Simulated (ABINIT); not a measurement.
Two runs on WS2 (Tungstenite).

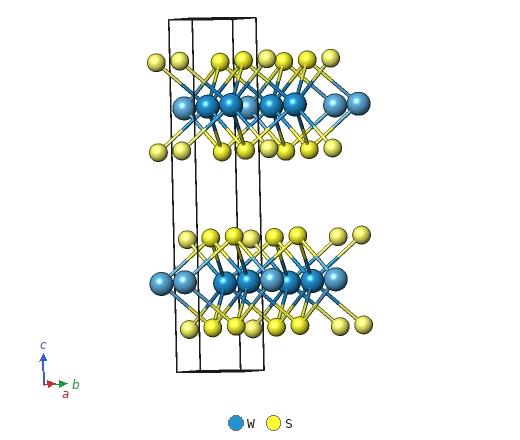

The structure (tungsten blue, sulfur yellow). 2×2×1 cells are drawn. Some periodic images of atoms are drawn too.

The structure is hexagonal, space group P6_3/mmc (No. 194). The conventional cell has a = 3.153 Å, b = 3.153 Å, c = 12.323 Å, α = 90.00°, β = 90.00°, γ = 120.00°. Nearest to W lie 6 S at 2.40 Å. Nearest to S lie 3 W at 2.40 Å. Farther neighbours and most contacts between anions are not listed.

```
W S
1.0
     3.15320    0.00000    0.00000
    -1.57660    2.73075    0.00000
     0.00000    0.00000   12.32300
W S
2 4
Direct
  0.33333 0.66667 0.25000
  0.66667 0.33333 0.75000
  0.33333 0.66667 0.62250
  0.66667 0.33333 0.12250
  0.33333 0.66667 0.87750
  0.66667 0.33333 0.37750
```

The cell and positions come from the Crystallography Open Database and are kept as given unless a step says otherwise. Spin-orbit coupling is left out unless a run names it.

The first (ABINIT, G0W0 on LDA, norm-conserving files, 3×3×1 mesh, 391 bands, screening to 179.6 eV, Godby-Needs plasmon pole) moved the gap on the mesh from 1.26 eV to 1.98 eV.

**Question.** What gap does the second give (ABINIT, G0W0 on LDA, norm-conserving files, 3×3×1 mesh, 391 bands, screening to 179.6 eV, contour deformation)?

1.89 eV, that is −0.09 eV from the first. These two treatments agree here; that need not hold for other pole counts or grids.

A denser mesh or path gives a starting gap of 0.91 eV: the GW mesh misses a band edge, so its gaps are not the fundamental one.

The 3×3×1 mesh is coarse for this cell, which bears on the long-range parts of exchange and screening.

Measured cost of this study's runs, whether or not they are used above (ABINIT, LDA, WS2, 6 atoms, cutoff 29 Ha), on shared hosts:

| run | k-mesh | bands | screening cutoff | frequencies | hardware | wall time |
| --- | --- | --- | --- | --- | --- | --- |
| SCF | 6×6×2 | – | – | – | 4 MPI ranks of Arm Neoverse V2 | 29 s |
| states at fixed density | 3×3×1 | 429 | – | – | 3 MPI ranks of Arm Neoverse V2 | 2.5 min |
| screening | 3×3×1 | 391 | 6.6 Ha | plasmon pole | 4 MPI ranks of Arm Neoverse V2 | 76 s |
| G0W0 self-energy | 3×3×1 | 391 | 6.6 Ha | plasmon pole | 4 MPI ranks of Arm Neoverse V2 | 4.8 min |
| screening | 3×3×1 | 391 | 6.6 Ha | – | 4 MPI ranks of Arm Neoverse V2 | 7.5 min |
| G0W0 self-energy | 3×3×1 | 391 | 6.6 Ha | contour deformation | 4 MPI ranks of Arm Neoverse V2 | 3.2 min |

Each time is that of one step. Some steps read the files of earlier runs, which need not all be listed here.

[Paths, hosts, dates, memory and timing lines, banners, echoed tables and standing remarks are left out of the program output.]

[Logs are printed without paths, hosts, clocks, repeated set-up lines and the standing remarks that a program may print on its own settings, such as how far it seeks lower states.]

[Runs of the session that timed out or met a known fault of the program may be left out.]

[Hosts, paths, dates, database ids (printed as entryN), source tags and the programs' standing remarks are cut or masked in the printed files.]

[G0W0 gaps are taken among the corrected bands and points alone; a level outside them can change the order at an edge.]

[Where the unnamed code stands beside ABINIT at settings called matched, ABINIT's density can come from a denser mesh and the files from another edition; pairs whose starting gaps differed by over 0.03 eV were left out, so agreement reads better than it is.]
